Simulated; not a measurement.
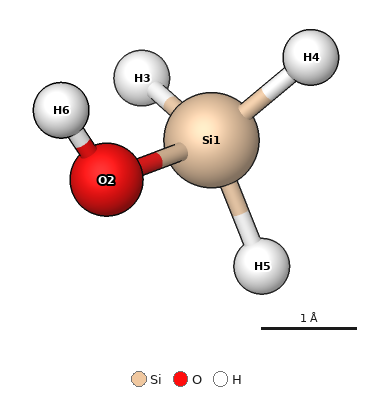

Fig. 1: The structure as given in the input (ball-and-stick view, seen at a tilt; atoms are numbered from 1 in the order of the input). Bond lengths as drawn: H–O 0.96 Å, H–Si 1.48 Å and O–Si 1.70 Å.

SiH4O: geometry relaxation

System: SiH4O.
Method: RKS PBE0-D4/def2-TZVP.

Figures and captions count atoms from 1; the log counts them from 0 in places.

Input
```yaml
crystal:
  periodic: [false, false, false]
  atoms:
    - {symbol: Si, position_ang: [0.460032, 0.478500, 1.788949]}
    - {symbol: O, position_ang: [0.494552, -0.613736, 0.483378]}
    - {symbol: H, position_ang: [-0.221473, -0.163432, 2.931174]}
    - {symbol: H, position_ang: [1.843931, 0.879447, 2.113552]}
    - {symbol: H, position_ang: [-0.328044, 1.596554, 1.222944]}
    - {symbol: H, position_ang: [0.965405, -1.439615, 0.632949]}
basis:
  gaussian: {orbitals: def2-TZVP}
hamiltonian: {xc: pbe0, dispersion: d4}
relax: {f_tol: 0.005, max_steps: 200}
```

Launch command:
```bash
dft run in.yaml --threads 4 --pin off --events-out ev --progress --plain --max-ram 9574MiB
```

Log
```
Functional definition: PBE0
  name "PBE0"
  cite "Adamo & Barone, J. Chem. Phys. 110, 6158 (1999) doi:10.1063/1.478522"
  cite "Perdew, Burke & Ernzerhof, Phys. Rev. Lett. 77, 3865 (1996) doi:10.1103/PhysRevLett.77.3865"
  parent pbe
  parameter a = 0.25
  parameter kappa = 0.804
  parameter beta = 0.06672455060314922
  exchange = (1 - a)*pbe_x(kappa = kappa, mu = beta*pi^2/3) + a*exact_x
  correlation = pbe_c(beta = beta)
595 factors; their error is unknown
mean field evaluation 1: about -9982.0332 eV, gradient 5.1e1 eV
mean field evaluation 2: about -9972.9270 eV, gradient 8.6e1 eV
mean field evaluation 4: about -9986.1227 eV, gradient 1.2e0 eV
mean field evaluation 8: about -9986.1640 eV, gradient 1.8e-1 eV
mean field -9986.16407885 eV, -366.9847610327 hartree, gradient 4.4e-5 eV, S^2 0.000000; 0 other end points of the search recorded, 0 dependent functions left out
the calculation of the forces begins
reference -9986.16410475 eV, -366.9847619843 hartree; 13, 13 occupied and 79, 79 virtual orbitals, 595 factors
relax step   1: F+E_penalty+E_count = -9986.21684175 eV  Δ(F+E_penalty+E_count) = +0.000e0 eV  max|allowed force component| = 1.707e0 eV/Å  Δτ_max = 0.0000 Å  (23 SCF iters, accepted)
these checks for a lower state are left out or cut short: starts, cluster_reference, orbital_swaps, neighbouring_geometries, increment
595 factors; their error is unknown
mean field evaluation 16: about -9986.1664 eV, gradient 2.3e0 eV
mean field -9986.21640660 eV, -366.9866840421 hartree, gradient 8.8e-6 eV, S^2 0.000000; 0 other end points of the search recorded, 0 dependent functions left out
the calculation of the forces begins
reference -9986.21643225 eV, -366.9866849846 hartree; 13, 13 occupied and 79, 79 virtual orbitals, 595 factors
relax step   2: F+E_penalty+E_count = -9986.26925088 eV  Δ(F+E_penalty+E_count) = -5.241e-2 eV  max|allowed force component| = 7.612e-1 eV/Å  Δτ_max = 0.0474 Å  (27 SCF iters, accepted)
these checks for a lower state are left out or cut short: starts, cluster_reference, orbital_swaps, neighbouring_geometries, increment
595 factors; their error is unknown
mean field -9986.22992860 eV, -366.9871809662 hartree, gradient 8.6e-6 eV, S^2 0.000000; 0 other end points of the search recorded, 0 dependent functions left out
the calculation of the forces begins
reference -9986.22995389 eV, -366.9871818957 hartree; 13, 13 occupied and 79, 79 virtual orbitals, 595 factors
relax step   3: F+E_penalty+E_count = -9986.28297771 eV  Δ(F+E_penalty+E_count) = -1.373e-2 eV  max|allowed force component| = 2.761e-1 eV/Å  Δτ_max = 0.0260 Å  (28 SCF iters, accepted)
these checks for a lower state are left out or cut short: starts, cluster_reference, orbital_swaps, neighbouring_geometries, increment
595 factors; their error is unknown
mean field evaluation 32: about -9986.2326 eV, gradient 1.8e-1 eV
mean field -9986.23264899 eV, -366.9872809388 hartree, gradient 8.5e-6 eV, S^2 0.000000; 0 other end points of the search recorded, 0 dependent functions left out
the calculation of the forces begins
reference -9986.23267436 eV, -366.9872818712 hartree; 13, 13 occupied and 79, 79 virtual orbitals, 595 factors
relax step   4: F+E_penalty+E_count = -9986.28564676 eV  Δ(F+E_penalty+E_count) = -2.669e-3 eV  max|allowed force component| = 7.074e-2 eV/Å  Δτ_max = 0.0101 Å  (29 SCF iters, accepted)
these checks for a lower state are left out or cut short: starts, cluster_reference, orbital_swaps, neighbouring_geometries, increment
595 factors; their error is unknown
mean field -9986.23318880 eV, -366.9873007766 hartree, gradient 8.3e-6 eV, S^2 0.000000; 0 other end points of the search recorded, 0 dependent functions left out
the calculation of the forces begins
reference -9986.23321418 eV, -366.9873017091 hartree; 13, 13 occupied and 79, 79 virtual orbitals, 595 factors
relax step   5: F+E_penalty+E_count = -9986.28618432 eV  Δ(F+E_penalty+E_count) = -5.376e-4 eV  max|allowed force component| = 1.875e-2 eV/Å  Δτ_max = 0.0213 Å  (27 SCF iters, accepted)
these checks for a lower state are left out or cut short: starts, cluster_reference, orbital_swaps, neighbouring_geometries, increment
595 factors; their error is unknown
mean field -9986.23326355 eV, -366.9873035236 hartree, gradient 8.4e-6 eV, S^2 0.000000; 0 other end points of the search recorded, 0 dependent functions left out
the calculation of the forces begins
reference -9986.23328892 eV, -366.9873044556 hartree; 13, 13 occupied and 79, 79 virtual orbitals, 595 factors
relax step   6: F+E_penalty+E_count = -9986.28626339 eV  Δ(F+E_penalty+E_count) = -7.907e-5 eV  max|allowed force component| = 1.977e-2 eV/Å  Δτ_max = 0.0060 Å  (29 SCF iters, accepted)
these checks for a lower state are left out or cut short: starts, cluster_reference, orbital_swaps, neighbouring_geometries, increment
595 factors; their error is unknown
mean field -9986.23328877 eV, -366.9873044504 hartree, gradient 1.5e-5 eV, S^2 0.000000; 0 other end points of the search recorded, 0 dependent functions left out
the calculation of the forces begins
reference -9986.23331414 eV, -366.9873053826 hartree; 13, 13 occupied and 79, 79 virtual orbitals, 595 factors
relax step   7: F+E_penalty+E_count = -9986.28628771 eV  Δ(F+E_penalty+E_count) = -2.432e-5 eV  max|allowed force component| = 3.540e-4 eV/Å  Δτ_max = 0.0014 Å  (18 SCF iters, accepted)
595 factors; their error is unknown
mean field evaluation 64: about -9986.1954 eV, gradient 2.3e-1 eV
```

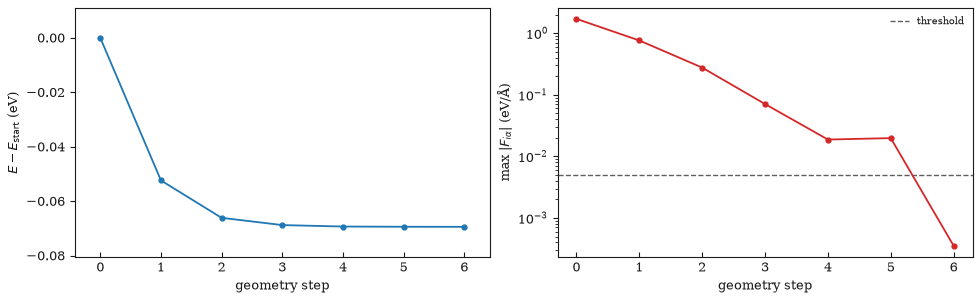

Fig. 2: Progress of the relaxation, step by step (the first geometry is step 0 here and step 1 in the log).

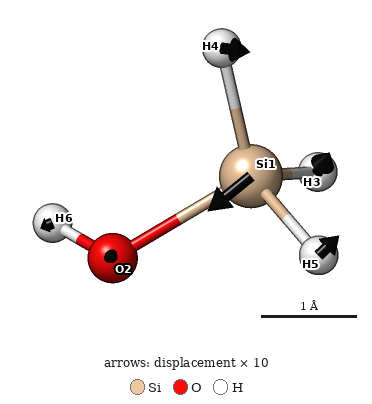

Fig. 3: The starting structure with the displacements as black arrows, magnified 10 times (ball-and-stick view, seen at a tilt). The two geometries are laid on each other by the best rigid fit. Si1 moves most after the best rigid fit: 0.059 Å. By element the largest moves are Si 0.059 Å, H 0.034 Å, O 0.012 Å. Among the contacts that change: Si1–O2 1.703 → 1.648 Å, Si1–H3 1.477 → 1.489 Å, O2–H6 0.962 → 0.958 Å. Among the angles that change: H3–Si1–H4 112.4° → 107.9°, O2–Si1–H5 101.7° → 105.9°, O2–Si1–H3 108.9° → 111.7°. The energy falls by 0.069 eV in 6 geometry steps. The largest force component goes from 1.7 to 0.00035 eV/Å. (Atoms are counted from 1 in the order of the input.)

```
mean field -9986.23328877 eV, -366.9873044504 hartree, gradient 1.4e-5 eV, S^2 0.000000; 1 other end points of the search recorded, 0 dependent functions left out
the calculation of the forces begins
reference -9986.23331414 eV, -366.9873053826 hartree; 13, 13 occupied and 79, 79 virtual orbitals, 595 factors
Total energy: -9986.28631308 eV, -366.9892530576 hartree
Atom 0 at     0.454838     0.448447     1.738343 Å, force     0.000221    -0.000246     0.000293 eV/Å
Atom 1 at     0.499816    -0.623721     0.487839 Å, force    -0.000314     0.000174    -0.000354 eV/Å
Atom 2 at    -0.205525    -0.134695     2.938720 Å, force    -0.000018     0.000216    -0.000087 eV/Å
Atom 3 at     1.821164     0.886739     2.135942 Å, force    -0.000181     0.000070    -0.000026 eV/Å
Atom 4 at    -0.323547     1.609304     1.250177 Å, force     0.000081    -0.000086     0.000054 eV/Å
Atom 5 at     0.967657    -1.448356     0.621926 Å, force     0.000211    -0.000127     0.000120 eV/Å
Dipole moment:     0.151983    -0.195177     0.136092 e Å
```

Trajectory as extended XYZ (Å, eV, eV/Å), 7 frames, from step=1 to step=7
```
6
Properties=species:S:1:pos:R:3:forces:R:3 step=1 energy=-9986.21684
Si    0.4600    0.4785    1.7889   -0.1204  -1.0964  -1.7073
O     0.4946   -0.6137    0.4834    0.0988   0.5633   0.9732
H    -0.2215   -0.1634    2.9312    0.0037   0.0895   0.2736
H     1.8439    0.8794    2.1136    0.0873   0.1312   0.2406
H    -0.3280    1.5966    1.2229    0.0286   0.1185   0.2246
H     0.9654   -1.4396    0.6329   -0.0980   0.1940  -0.0047
6
Properties=species:S:1:pos:R:3:forces:R:3 step=2 energy=-9986.26925
Si    0.4537    0.4580    1.7467   -0.0053  -0.5872  -0.7612
O     0.4979   -0.6338    0.4670   -0.0017   0.5623   0.7137
H    -0.2019   -0.1355    2.9404   -0.0304  -0.0096   0.0285
H     1.8211    0.8855    2.1397    0.0354   0.0234   0.0023
H    -0.3269    1.6163    1.2512    0.0249  -0.0300   0.0242
H     0.9704   -1.4528    0.6280   -0.0229   0.0410  -0.0074
6
Properties=species:S:1:pos:R:3:forces:R:3 step=3 energy=-9986.28298
Si    0.4556    0.4442    1.7340   -0.0550   0.2761   0.2125
O     0.4960   -0.6158    0.4857    0.0677  -0.2672  -0.1671
H    -0.2062   -0.1435    2.9316    0.0118   0.0032   0.0110
H     1.8236    0.8807    2.1280   -0.0008  -0.0034   0.0162
H    -0.3223    1.6069    1.2505   -0.0048   0.0209   0.0145
H     0.9678   -1.4349    0.6431   -0.0189  -0.0296  -0.0870
6
Properties=species:S:1:pos:R:3:forces:R:3 step=4 energy=-9986.28565
Si    0.4541    0.4481    1.7354   -0.0148   0.0132  -0.0206
O     0.4975   -0.6225    0.4812    0.0312  -0.0075   0.0707
H    -0.2041   -0.1396    2.9347   -0.0025   0.0009   0.0002
H     1.8217    0.8825    2.1327    0.0006   0.0022  -0.0010
H    -0.3239    1.6115    1.2525    0.0008  -0.0005   0.0012
H     0.9690   -1.4423    0.6364   -0.0154  -0.0082  -0.0506
6
Properties=species:S:1:pos:R:3:forces:R:3 step=5 energy=-9986.28618
Si    0.4561    0.4475    1.7402   -0.0091   0.0113  -0.0087
O     0.5000   -0.6233    0.4887   -0.0088   0.0149  -0.0030
H    -0.2061   -0.1325    2.9414    0.0059  -0.0045  -0.0059
H     1.8214    0.8894    2.1384   -0.0026  -0.0089  -0.0026
H    -0.3229    1.6061    1.2477    0.0001   0.0059   0.0076
H     0.9659   -1.4494    0.6165    0.0145  -0.0187   0.0125
6
Properties=species:S:1:pos:R:3:forces:R:3 step=6 energy=-9986.28626
Si    0.4543    0.4492    1.7379    0.0133  -0.0198   0.0083
O     0.5002   -0.6241    0.4884    0.0013  -0.0071  -0.0054
H    -0.2055   -0.1351    2.9382   -0.0014   0.0046  -0.0004
H     1.8211    0.8863    2.1355   -0.0030   0.0037   0.0002
H    -0.3238    1.6104    1.2509   -0.0024   0.0009  -0.0051
H     0.9681   -1.4491    0.6221   -0.0078   0.0176   0.0024
6
Properties=species:S:1:pos:R:3:forces:R:3 step=7 energy=-9986.28629
Si    0.4548    0.4484    1.7383    0.0002  -0.0002   0.0003
O     0.4998   -0.6237    0.4878   -0.0003   0.0002  -0.0004
H    -0.2055   -0.1347    2.9387    0.0000   0.0002  -0.0001
H     1.8212    0.8867    2.1359   -0.0002   0.0001   0.0000
H    -0.3235    1.6093    1.2502    0.0001  -0.0001   0.0001
H     0.9677   -1.4484    0.6219    0.0002  -0.0001   0.0001
```

Summary

- outcome: converged
- total energy: −9986.2863 eV
- mean-field energy: −9986.2333 eV
- dispersion energy: −0.0530 eV
- SCF solution under orbital rotations: stable
- largest force (length of the vector) at the end: 0.001 eV/Å
- dipole moment: 1.36 D
- hardware: 4 threads of Arm Neoverse V1, 23 GiB of memory available, shared host
- wall time: 4.1 s (CPU time 14 s)
- peak memory: 0.5 GiB
